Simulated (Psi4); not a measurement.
**C4H5N ((Z)-2-Butenenitrile) at B3LYP/6-31G(d) (spherical functions)**

Aim: the vertical singlet–triplet gap of C4H5N ((Z)-2-Butenenitrile) at B3LYP/6-31G* (spherical functions), from 2 runs. 

The results are computed with Psi4 1.11.

1 further run of the same task is left out (set aside as unsound or not needed). Runs told in other sessions of the task aren't counted.

**The experiment to reproduce.**

NIST CCCBDB quotes, for the gas: dipole moment 4.08 D.

The runs below are set against these values where they give the same quantity.

### 1 The molecule

C4H5N: 10 atoms, total charge 0, spin state singlet. SMILES: `C/C=C\C#N`. Geometry: relaxed at PBE0-D4/def2-TZVP.

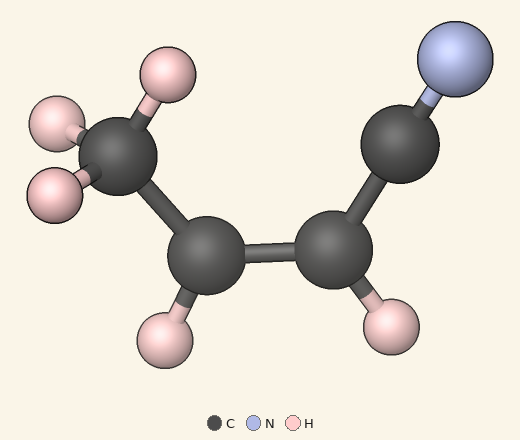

Viewed from a chosen angle; carbon dark grey, nitrogen light blue, hydrogen pink.

### 2 Energy and gradient at B3LYP/6-31G(d) (spherical functions)

Contents of c4h5n.dat:

```
memory 2.2 GB

molecule molecule1 {
  0 1
  C     -1.65228204    -1.70719748     0.62245689
  C      0.94399379    -0.70067265     0.92732640
  C      1.89036863     1.32883651    -0.23419376
  C      0.46472145     2.81353764    -1.96106329
  N     -0.67189212     4.03165510    -3.36418493
  H     -2.76825980    -0.58541826    -0.69698769
  H     -1.58931636    -3.66066407    -0.05351704
  H     -2.62428157    -1.74879035     2.44740320
  H      2.18896426    -1.70714079     2.21326613
  H      3.81800266     1.93581654     0.09949408
  units bohr
  symmetry c1
}

set basis 6-31G*
set reference rks
set puream true
set e_convergence 1e-09
set d_convergence 1e-08
set scf_type pk
set dft_radial_points 99
set dft_spherical_points 590

gradient("b3lyp")
print_variables()
```

Run with:

```sh
$ psi4 c4h5n.dat c4h5n.out -n 1
```

c4h5n.out:

```text
[...]
  Running in c1 symmetry.
[...]
  Nuclear repulsion =  142.540530482370741
[...]
  Multiplicity = 1
[...]
  Nalpha       = 18
  Nbeta        = 18
[...]
    Number of basis functions: 80
[...]
   @RKS iter   1:  -209.84634867128000   -4.56022e-01   9.40299e-03 ADIIS/DIIS
[...]
   @RKS iter  12:  -210.14829557912424   -1.93268e-12   5.48213e-09 DIIS
[...]
    Orbital Energies [Eh]
    ---------------------
    Doubly Occupied:
       1A    -14.330060     2A    -10.224692     3A    -10.223800
       4A    -10.220684     5A    -10.193610     6A     -0.905667
       7A     -0.829935     8A     -0.731461     9A     -0.624582
      10A     -0.516760    11A     -0.488094    12A     -0.437680
      13A     -0.404925    14A     -0.391855    15A     -0.368224
      16A     -0.354852    17A     -0.330398    18A     -0.273373
[...]
  @RKS Final Energy:  -210.14829557912424
   => Energetics <=
    Nuclear Repulsion Energy =            142.5405304823707411
    One-Electron Energy =                -563.9636425041397843
    Two-Electron Energy =                 235.9002528249231148
    DFT Exchange-Correlation Energy =     -24.6254363822782985
    Empirical Dispersion Energy =           0.0000000000000000
    VV10 Nonlocal Energy =                  0.0000000000000000
    Total Energy =                       -210.1482955791242375
[...]
 Multipole Moments:
 ------------------------------------------------------------------------------------
     Multipole            Electronic (a.u.)      Nuclear  (a.u.)        Total (a.u.)
 ------------------------------------------------------------------------------------
 L = 1.  Multiply by 2.5417464519 to convert [e a0] to [Debye]
 Dipole X            :          1.3377096           -0.8290765            0.5086330
 Dipole Y            :          4.3934308           -5.5089214           -1.1154906
 Dipole Z            :         -2.8087383            3.8731559            1.0644176
 Magnitude           :                                                    1.6235799
[...]
  -Total Gradient:
     Atom            X                  Y                   Z
    ------   -----------------  -----------------  -----------------
       1        0.004385289006     0.002635096903    -0.000204253665
       2       -0.002840643710     0.004667996546    -0.004751043765
       3       -0.005490368911    -0.004889710481     0.001468048948
       4       -0.011762360616     0.010851204166    -0.013178443042
       5        0.014615324069    -0.015764322062     0.018119524393
       6        0.001461638077    -0.000704587945     0.001145403382
       7        0.000566960141     0.002400363063     0.000959752353
       8        0.001770788913     0.000168218017    -0.001953073729
       9       -0.000794290118     0.001174830080    -0.001226904704
      10       -0.001913969493    -0.000533340202    -0.000384082331
[...]
```

It took 15 s on 1 thread of Intel Xeon 6975P-C (Granite Rapids), shared host; peak memory 1.4 GiB.

### 3 The triplet at the same level

Contents of job.inp:

```
memory 2.2 GB

molecule molecule1 {
  0 3
  C     -0.874350    -0.903410     0.329390
  C      0.499540    -0.370780     0.490720
  C      1.000340     0.703190    -0.123930
  C      0.245920     1.488860    -1.037750
  N     -0.355550     2.133460    -1.780250
  H     -1.464900    -0.309790    -0.368830
  H     -0.841030    -1.937140    -0.028320
  H     -1.388710    -0.925420     1.295110
  H      1.158350    -0.903380     1.171210
  H      2.020400     1.024390     0.052650
  symmetry c1
}

set globals {
  basis                6-31G*
  reference            uks
  puream               true
  e_convergence        1e-09
  d_convergence        1e-08
  scf_type             pk
  dft_radial_points    99
  dft_spherical_points 590
  maxiter              100
}

result, w = gradient('b3lyp', return_wfn=True)
oeprop(w, 'MULLIKEN_CHARGES', 'WIBERG_LOWDIN_INDICES', 'LOWDIN_CHARGES')
```

Run with:

```sh
$ psi4 -n 1 job.inp job.out
```

job.out, shortened:

```text
[...]
  Running in c1 symmetry.
[...]
  Nuclear repulsion =  142.540530378907960
[...]
  Multiplicity = 3
[...]
  Nalpha       = 19
  Nbeta        = 17
[...]
    Number of basis functions: 80
[...]
   @UKS iter   1:  -209.70698638785618   -3.16660e-01   9.18836e-03 ADIIS/DIIS
[...]
   @UKS iter  16:  -210.00773508692114   -7.84439e-12   8.85511e-09 DIIS
[...]
   @S^2 Observed:                2.015040424E+00
[...]
  @UKS Final Energy:  -210.00773508692114
   => Energetics <=
    Nuclear Repulsion Energy =            142.5405303789079596
    One-Electron Energy =                -563.7502220842839051
    Two-Electron Energy =                 235.8602595903046222
    DFT Exchange-Correlation Energy =     -24.6583029718498388
    Empirical Dispersion Energy =           0.0000000000000000
    VV10 Nonlocal Energy =                  0.0000000000000000
    Total Energy =                       -210.0077350869211443
  UHF NO Occupations:
  HONO-2 :   17  A 1.9952282
  HONO-1 :   18  A 1.0000000
[...]
 Multipole Moments:
[...]
  -Total Gradient:
     Atom            X                  Y                   Z
    ------   -----------------  -----------------  -----------------
       1       -0.005624143792    -0.003615968711     0.000429810223
       2        0.052889062678     0.135011297702    -0.081451795396
       3       -0.032363308954    -0.153191123444     0.103858443025
       4       -0.070053290895     0.062996634167    -0.077231331257
       5        0.044785175947    -0.046330530035     0.054010563762
       6        0.002490445684    -0.000446580487     0.001373680578
       7        0.002932576922     0.005201528300     0.001666570630
       8        0.005009360779     0.001344787392    -0.003372575862
       9        0.001160262836     0.001412764206    -0.000598918070
      10       -0.001227232770    -0.002376639365     0.001310381737
[...]
  Mulliken Charges: (a.u.)
[...]
```

It took 26 s on 1 thread of Intel Xeon 6975P-C (Granite Rapids), shared host; peak memory 1.4 GiB.

### 4 Results

At B3LYP/6-31G* (spherical functions):

| quantity | value |
| --- | --- |
| singlet: total energy | -210.14830 Eh |
| singlet: dipole moment | 4.13 D |
| singlet: HOMO energy | -7.44 eV |
| singlet: LUMO energy | -1.14 eV |
| singlet: HOMO–LUMO gap | 6.29 eV |
| singlet: largest force on an atom | 1.446 eV/Å |
| triplet: total energy | -210.00774 Eh |
| triplet: dipole moment | 3.67 D |
| triplet: HOMO energy (highest over α and β) | -3.67 eV |
| triplet: ⟨S²⟩ | 2.015 |
| triplet: largest force on an atom | 9.662 eV/Å |
| vertical energy of the triplet above the singlet | 3.825 eV |

**Reading.** At this shape the triplet lies 3.82 eV (88 kcal/mol) above the singlet. The largest force (singlet) is 1.45 eV/Å: the shape isn't a stationary point for this species at this level. At B3LYP/6-31G*: Experiment gives 4.08 D for the dipole moment (NIST CCCBDB), so the computed value is 0.05 D (1.1 %) too high.
